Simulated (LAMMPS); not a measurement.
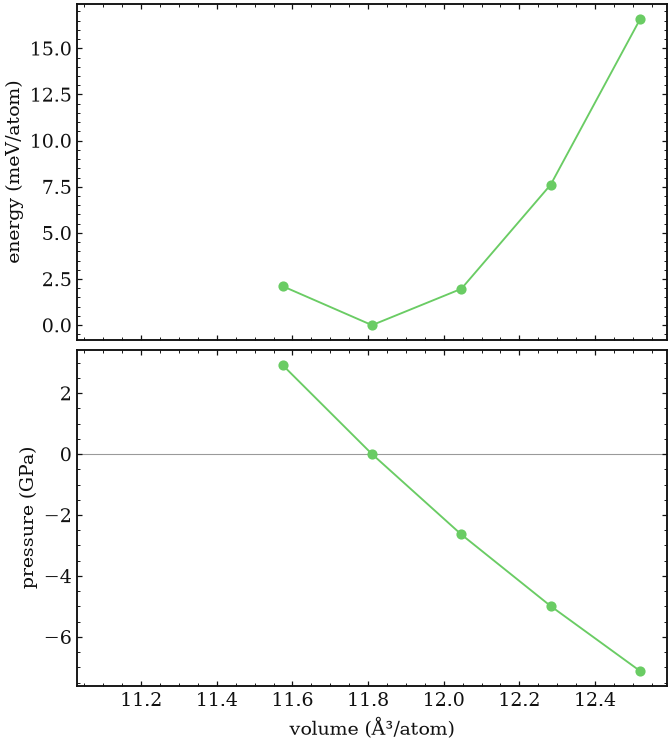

Plotted: energy and pressure against volume for Cu, space group Fm-3m (No. 225).

Cell as given: a = 2.556 Å, b = 2.556 Å, c = 2.556 Å, α = 60.00°, β = 60.00°, γ = 60.00°; 1 atom.

Calculation (LAMMPS 22 Jul 2025 update 4): interatomic potential or force field; energies at scaled volumes of the given cell, shape and fractions fixed unless a setting frees them, counted from the fit's minimum, third-order Birch-Murnaghan fit.

method EAM; potentials CuNi.eam.alloy.

The points at volume 11.10 Å³/atom and 11.34 Å³/atom are left out of the plot. What values does the calculation give there?

| volume (Å³/atom) | energy (meV/atom) | pressure (GPa) |
| --- | --- | --- |
| 11.10 | 20.43 | 9.75 |
| 11.34 | 8.75 | 6.15 |

A run of the LAMMPS calculation behind this took 0.1 s (wall time) on one thread of Arm Neoverse V1. Command: `lmp -in in.lammps -log none -nocite`. The host was shared with other jobs.
